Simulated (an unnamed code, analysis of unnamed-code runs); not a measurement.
# V_O in SiO2 (P3_121), charge +1, part 2 of 2

Wanted: the geometry of V_O at charge +1 in SiO2 (P3_121), and the states that it brings. We take a cell of 72 host atoms with 1 O taken out.

unnamed code; plane-wave PAW DFT, PBE; relaxation and single points of a defect supercell at fixed charge in a uniform background.

So far: Set-up; Geometry, PBE.

**2. Geometry, PBE (continued)**

Level of this step: plane-wave PAW DFT, PBE; relaxation of all atoms of a defect supercell at fixed charge in a uniform background; PAW set soft_1 (unnamed code).

Step by step:

| step | energy less that of the first step (eV) | largest force component (eV/Å) |
| --- | --- | --- |
| 1 | 0.0000 | 3.4125 |
| 2 | -1.8355 | 2.4143 |
| 3 | -3.2548 | 0.6924 |
| 4 | -3.3452 | 0.1163 |
| 5 | -3.3201 | 0.2792 |
| 6 | -3.3691 | 0.1350 |
| 7 | -3.3675 | 0.2207 |
| 8 | -3.3755 | 0.0517 |
| 9 | -3.3802 | 0.0385 |
| 10 | -3.3814 | 0.0390 |
| 11 | -3.3818 | 0.0159 |
| 12 | -3.3819 | 0.0060 |

Relaxation steps 5, 7 were tried and not accepted.

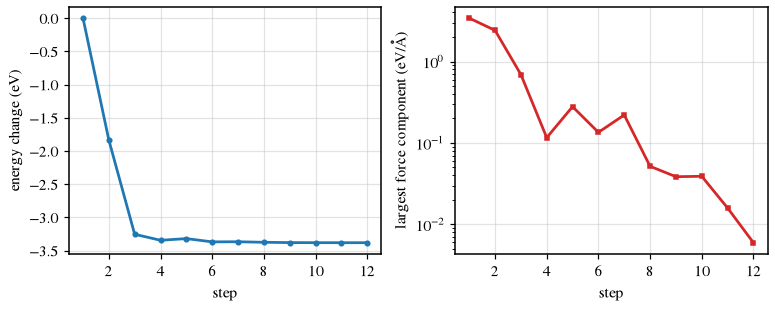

Energy and largest force along the relaxation.

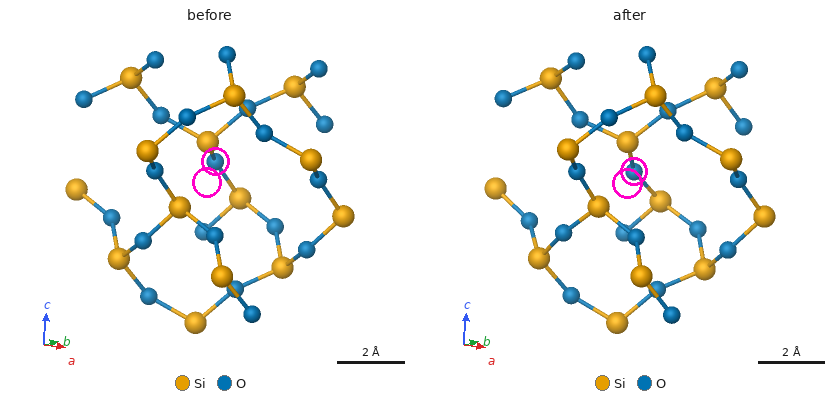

Before and after: the atoms that start within 5 Å of the centre. O33, which moves most, is ringed if it is among them. A ring with no atom in it marks the empty centre.

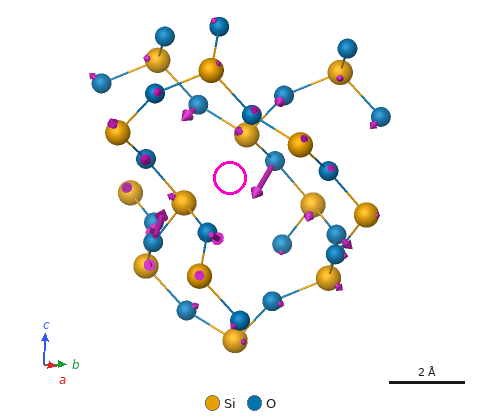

Displacements in the relaxation from the typed sites near the centre, exaggerated, the mean shift taken out; the longest in the cell stands for 0.40 Å. A ring marks the centre wherever it is empty.

The atoms that moved most (Å, from the sites as typed, ahead of the random displacement, the mean shift of all atoms taken out):

| atom | dx | dy | dz | length |
| --- | --- | --- | --- | --- |
| O33 | 0.211 | -0.214 | -0.270 | 0.404 |
| O4 | -0.198 | 0.125 | 0.225 | 0.324 |
| O39 | -0.188 | -0.038 | 0.140 | 0.238 |
| O44 | -0.197 | 0.048 | -0.109 | 0.230 |
| O31 | 0.039 | -0.178 | 0.131 | 0.225 |
| O9 | -0.146 | 0.149 | -0.061 | 0.217 |
| O14 | 0.075 | -0.123 | -0.100 | 0.176 |
| O8 | -0.130 | 0.013 | 0.066 | 0.146 |

The largest force component ends at 0.0060 eV/Å, within the tolerance of 0.01 eV/Å. The energy fell by 3.38 eV, counted from the randomly displaced start.

Neighbours of the ideal centre at the end:

| atom | distance (Å) |
| --- | --- |
| Si29 | 1.594 |
| Si10 | 1.663 |
| O33 | 2.321 |
| O4 | 2.486 |
| O9 | 2.499 |
| O14 | 2.580 |
| O34 | 2.586 |
| O15 | 2.713 |

**3. Single point**

This run also reports how far each state near the gap is spread, and the spin density at the nuclei.

Input file qp1_M1.point/input.yaml:

```yaml
crystal:
  checkpoint: "../qp1_M1.relax_smeared.run"
  host: checkpoint
total_charge: 1
basis:
  ecutwfc: 420
  xc_grid: 2
hamiltonian:
  xc: pbe
  pseudopotentials: { kind: paw, paw: { folder: soft_1 } }
kpoints:
  mp_grid: { grid: [1, 1, 1] }
magnetization:
  spin_polarized: true
  initial_magnetization: 1
  spin_locking: { lock_magnetization: hard }
scf:
  occupations: { method: fermi_dirac, width: 0.01 }
  max_iter: 60
output:
  forces: true
  eigenvalues: true
  charged_corrections:
    epsilon: [2.49, 2.49, 2.52]
    static_epsilon: [4.64, 4.64, 4.86]
    defect_position: [0.292776, 0.420713, 0.563902]
  eigenstates: { localisation: true }
  populations: true
  efg: {}
checkpoint:
  read: "../qp1_M1.relax_smeared.run"
  write: "../qp1_M1.point.run"
  compress: false
  write_wavefunctions: false
  write_every: 100000
```

Run with:

```sh
$ dft run input.yaml --threads 4 --pin off --max-ram 11304MiB --backend cpu --events-out ev --progress --plain --runs-dir out
```

Numbers of over 12 decimals in the logs are rounded to 6 here.

Output:

```text
[...]
crystal.checkpoint: the structure is that of <dir>, a `relax` run, at its step 12: its result, under pbe at a charge of 1 e; 71 atoms read, 0 with a starting moment; crystal.structure_sha256 for this input is
[...]
Crystal: 71 atoms, lattice volume = 962.188 Å³
Basis set: ecut = 420 eV, 18793 PW (Γ), exchange–correlation on 144×144×150 points (8 copies of the dense FFT grid, shifted against one another)
Bands: 260, of which v1, the nominal top of the filled ones, is band 189 counted from 1 (188 counted from 0)
Symmetry: 1 space group operations
[...]
k-points: 1
[...]
Stability of the state it starts from, as read at its close in the collinear treatment: not read negative (Ritz values of 1 − χ₀K, real part plus size of imaginary part, from 1.0 to 1.4, by its mixing steps under no symmetry); [...]
Starting moments: Σ|m| = 1 μB on 71 of 71 sites; this step starts from the density that it was given
[...]
SCF iter   1: F=—  HF=-42010.604386 eV  |F-HF|=—  |Δ(HF+E_count)|=         —  Δρ=1.37e-6 (↑1.37e-6 ↓1.37e-6)  dr2=4.89e-8  dr2_m=1.38e-10  M=1.000 μB ∫|m|=1.040 μB  β_m=0.30  ethr=4.09e-11  ⟨swp⟩=4.5  Hψ=1243  notcnv=0
[...]
SCF iter   2: F=-42010.604386 eV  HF=-42010.604386 eV  |F-HF|=3.11e-9  |Δ(HF+E_count)|=   4.79e-9  Δρ=6.99e-7 (↑6.99e-7 ↓6.79e-7)  dr2=1.19e-8  dr2_m=7.04e-11  M=1.000 μB ∫|m|=1.040 μB  ethr=1.30e-11  ⟨swp⟩=3.0  Hψ=1187  notcnv=0
SCF 1 converged in 2 iterations: F = -42010.604386 eV  dr2 = 1.19e-8
[...]
SCF converged after 2 iterations
[...]
Magnetization: 1.0000 μB (189.0000 up, 188.0000 down)
Absolute magnetization: 1.0435 μB (∫|ρ↑−ρ↓|, with the PAW one-centre terms)
[...]
Per-site moments (μB) at R_I (Å): [(-4.616684470599769e-6, 0.669603), (0.000461342, 0.665011), (4.184278785588722e-5, 0.669826), [... 68 left out ...]
Free energy (F): -42010.604386 eV
[...]
Internal energy: -42010.604386 eV  (E = F + TS)
E sigma→0 (E₀):  -42010.604386 eV
Fermi energy:    3.203326 (↑ 4.703472, ↓ 2.920156) eV
[...]
--- Forces (eV/Å), atoms counted from 1 ---
  atom   1  Si     0.00005659    -0.00042694     0.00191369
  atom   2  Si    -0.00141964     0.00291266     0.00093993
  [... 1 atom left out ...]
  atom   4  O      0.00351014    -0.00179718     0.00496975
  [... 4 atoms left out ...]
  atom   9  O     -0.00597470    -0.00592438     0.00183445
  atom  10  Si     0.00098582     0.00075833    -0.00360981
  [... 3 atoms left out ...]
  atom  14  O     -0.00186861     0.00002759     0.00105315
  atom  15  O      0.00023048     0.00396433    -0.00233930
  [... 9 atoms left out ...]
  atom  25  O      0.00050147     0.00072829    -0.00031940
  [... 1 atom left out ...]
  atom  27  Si     0.00107618    -0.00161335     0.00132903
  [... 1 atom left out ...]
  atom  29  Si    -0.00054257     0.00124285    -0.00297264
  [... 3 atoms left out ...]
  atom  33  O      0.00010497     0.00285680     0.00221407
  atom  34  O      0.00143165     0.00176779     0.00190821
  [... 37 atoms left out ...]
  max |Σ_I F_I| component: 1.93e-5 eV/Å
--- PAW observables at the nuclei: V_zz in 10²¹ V/m², potentials from the cell's mean, atoms counted from 1 ---
  [... 6 lines on atoms farther from the defect left out ...]
  atom   4  O  V_zz =   +10.281540   η = 0.3799   by run symmetry: allowed
            electrostatic potential = -617.911583 V   contact ρ = 2157.417726 e/Å³   contact ρ_s (e/Å³): all electrons +0.370537, valence +0.451428
  [... 8 lines on atoms farther from the defect left out ...]
  atom   9  O  V_zz =   +10.375686   η = 0.3774   by run symmetry: allowed
[...]
atom  10  Si V_zz =    +5.500032   η = 0.1093   by run symmetry: allowed
[...]
atom  14  O  V_zz =    +9.750996   η = 0.1043   by run symmetry: allowed
[...]
atom  15  O  V_zz =   +10.471377   η = 0.1824   by run symmetry: allowed
[...]
atom  25  O  V_zz =    +9.822883   η = 0.1743   by run symmetry: allowed
[...]
atom  27  Si V_zz =    +1.980941   η = 0.7520   by run symmetry: allowed
[...]
atom  29  Si V_zz =    +5.684625   η = 0.2255   by run symmetry: allowed
[...]
atom  33  O  V_zz =   +10.453105   η = 0.2406   by run symmetry: allowed
[...]
atom  34  O  V_zz =   +10.332390   η = 0.1618   by run symmetry: allowed
[...]
F Makov-Payne    = n/a  (the rows are of the electrons' constant alone; dft place-levels tells what screens the charge)
[...]
--- Band table (eV) ---
[...]
--- Löwdin populations: 71 sites ---
  site symbol       q [e]    m [muB]
     0     Si      2.2640     0.0000
     1     Si      2.2566     0.0024
  [... 1 atom left out ...]
     3      O      6.7157     0.0655
  [... 4 atoms left out ...]
     8      O      6.7257     0.0256
     9     Si      2.4690     0.3173
  [... 3 atoms left out ...]
    13      O      6.7135     0.0664
    14      O      6.7222     0.0426
  [... 9 atoms left out ...]
    24      O      6.7546     0.0004
  [... 1 atom left out ...]
    26     Si      2.2575     0.0048
  [... 1 atom left out ...]
    28     Si      2.4562     0.2805
  [... 3 atoms left out ...]
    32      O      6.7198     0.0439
    33      O      6.7193     0.0319
  [... 37 atoms left out ...]
  spilling = 0.013698 (of n_electrons = 377.000000)
```

It took 16 s on 4 threads of Arm Neoverse V1, shared host; peak memory 1.5 GiB.

From eigenstates.tsv, first k-point; energies on the run's zero. The participation number counts the atoms that a state is spread over, of 71; bands count from 0.

| spin | band | energy (eV) | occupation | participation | largest share on | share |
| --- | --- | --- | --- | --- | --- | --- |
| down | 182 | 1.781 | 1.00 | 21.2 | O61 | 0.11 |
| down | 183 | 1.809 | 1.00 | 24.3 | O30 | 0.09 |
| down | 184 | 1.841 | 1.00 | 20.1 | O40 | 0.12 |
| down | 185 | 1.911 | 1.00 | 32.9 | O71 | 0.06 |
| down | 186 | 1.922 | 1.00 | 31.2 | O50 | 0.06 |
| down | 187 | 1.939 | 1.00 | 25.9 | O24 | 0.08 |
| down | 188 | 3.899 | 0.00 | 5.4 | Si10 | 0.29 |
| down | 189 | 7.732 | 0.00 | 14.3 | Si10 | 0.20 |
| down | 190 | 7.767 | 0.00 | 22.2 | Si29 | 0.16 |
| down | 191 | 9.286 | 0.00 | 36.8 | Si29 | 0.07 |
| down | 192 | 9.470 | 0.00 | 42.7 | Si10 | 0.05 |
| up | 183 | 1.806 | 1.00 | 23.6 | O30 | 0.09 |
| up | 184 | 1.840 | 1.00 | 20.1 | O40 | 0.12 |
| up | 185 | 1.908 | 1.00 | 33.2 | O71 | 0.06 |
| up | 186 | 1.919 | 1.00 | 29.6 | O50 | 0.07 |
| up | 187 | 1.938 | 1.00 | 25.8 | O24 | 0.08 |
| up | 188 | 2.508 | 1.00 | 6.7 | Si10 | 0.26 |
| up | 189 | 6.899 | 0.00 | 5.0 | Si29 | 0.31 |
| up | 190 | 7.714 | 0.00 | 68.4 | O30 | 0.02 |
| up | 191 | 9.069 | 0.00 | 20.4 | Si29 | 0.12 |
| up | 192 | 9.192 | 0.00 | 14.2 | Si10 | 0.16 |
| up | 193 | 9.501 | 0.00 | 42.3 | Si29 | 0.07 |

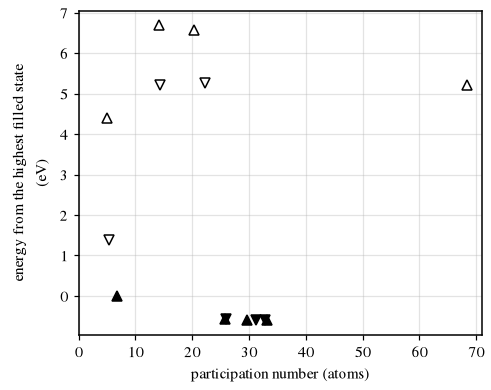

States next to the filling edge at the first k-point: energy against spread. Filled marks are occupied, open marks empty; triangles up and down are the spins.

Under PBE at the zone centre alone, the highest filled state is spin up, spread over 7 of 71 atoms, and the lowest empty one, 1.39 eV above it, is spin down, spread over 5 of 71 atoms.

Löwdin populations of the atoms near the centre, and their excess over far atoms of the same element, which can also hold differences between inequivalent host sites (the log counts sites from 0):

| atom | distance from the centre (Å) | electrons | excess |
| --- | --- | --- | --- |
| Si29 | 1.59 | 2.456 | 0.193 |
| Si10 | 1.66 | 2.469 | 0.206 |
| O33 | 2.32 | 6.720 | -0.032 |
| O4 | 2.49 | 6.716 | -0.036 |
| O9 | 2.50 | 6.726 | -0.026 |
| O14 | 2.58 | 6.713 | -0.038 |
| O34 | 2.59 | 6.719 | -0.032 |
| O15 | 2.71 | 6.722 | -0.029 |

The largest moments in the atoms' spheres: O14 0.05, O4 0.05, O33 0.03, O15 0.03, Si10 0.03, Si29 0.03 μB.

Isotropic hyperfine couplings from the contact spin densities (Fermi contact term with core polarisation, no dipolar part), the largest:

| atom | isotope | distance from the centre (Å) | contact spin density (e/Å³) | A (MHz) |
| --- | --- | --- | --- | --- |
| Si10 | 29Si | 1.66 | 2.46 | -323.6 |
| Si29 | 29Si | 1.59 | 2.06 | -271.4 |
| O15 | 17O | 2.71 | 0.541 | -48.6 |
| O9 | 17O | 2.50 | 0.488 | -43.8 |
| O14 | 17O | 2.58 | 0.447 | -40.2 |
| O33 | 17O | 2.32 | 0.409 | -36.7 |
| O34 | 17O | 2.59 | 0.399 | -35.8 |
| O4 | 17O | 2.49 | 0.371 | -33.3 |
| Si37 | 29Si | 4.16 | 0.111 | -14.7 |
| Si12 | 29Si | 4.24 | 0.111 | -14.7 |

From the caveats of place-levels on the PBE run of this state at the zone centre alone, each cut to its opening words:

- charge +1 (1 μB): its only k-point is the zone centre, where a defect's energies can be off by tenths of an eV or more
- charge +1 (1 μB): its displacements don't fall off away from the defect: farther atoms stand 0.039 Å off the host's places

**4. Outcome**

* charge: +1
* total moment: 1.00 μB, locked in the input
* energy gained in the first finished relaxation of this state as set up: 3.38 eV, from the randomly displaced start
* largest displacement from the ideal sites: 0.40 Å
* atoms nearest to the centre: Si 1.59, Si 1.66, O 2.32, O 2.49, O 2.50, O 2.58, O 2.59 Å
* highest filled state at the first k-point: spin up, spread over 7 of 71 atoms
* lowest empty state at the first k-point: 1.39 eV above it, spin down, spread over 5 of 71 atoms
* largest contact hyperfine coupling: -324 MHz (29Si, Si10)

At charge +1 the cell relaxes by 3.38 eV from its start (a figure that depends in part on that start) in its first finished relaxation; after the last one (PBE) atoms stand up to 0.40 Å from the ideal sites; at the first k-point the highest filled state is spread over 7 of 71 atoms and the lowest empty one lies 1.39 eV above it. place-levels (PBE) holds charge +1 at 1 μB, and puts (+2/+1) at 2.39 eV (no change of the lowest state) and (+1/0) at 0.41 eV (no change of the lowest state) above the valence top, with a gap of 5.68 eV. The energy fell by 3.382 eV from the randomly displaced start; against the sites as typed, O33 ends farthest off, by 0.40 Å, once the mean shift is taken out. Against a neutral run at the same places, place-levels reads the difference in charge as narrow (1.09 Å where it is widest against the cell, wide from 1.51 Å); the carrier so read can be that of either run. What this leaves open: sampling at the zone centre alone can move energies of charged and open-shell states by tenths of an eV or more in cells of this size; PBE makes the gap too small and tends to spread out bound carriers.

[Logs are printed without paths, hosts, clocks, repeated set-up lines and the standing remarks that a program may print on its own settings, such as how far it seeks lower states.]

[Hosts, paths, dates, database ids (printed as entryN), source tags and the programs' standing remarks are cut or masked in the printed files.]

[A defect's name tells the site on which it was built; relaxed atoms can leave that site.]

[For some hosts the program warned that the k-mesh of the response run may be too coarse for force constants and the static dielectric constant; such warnings are not shown here.]
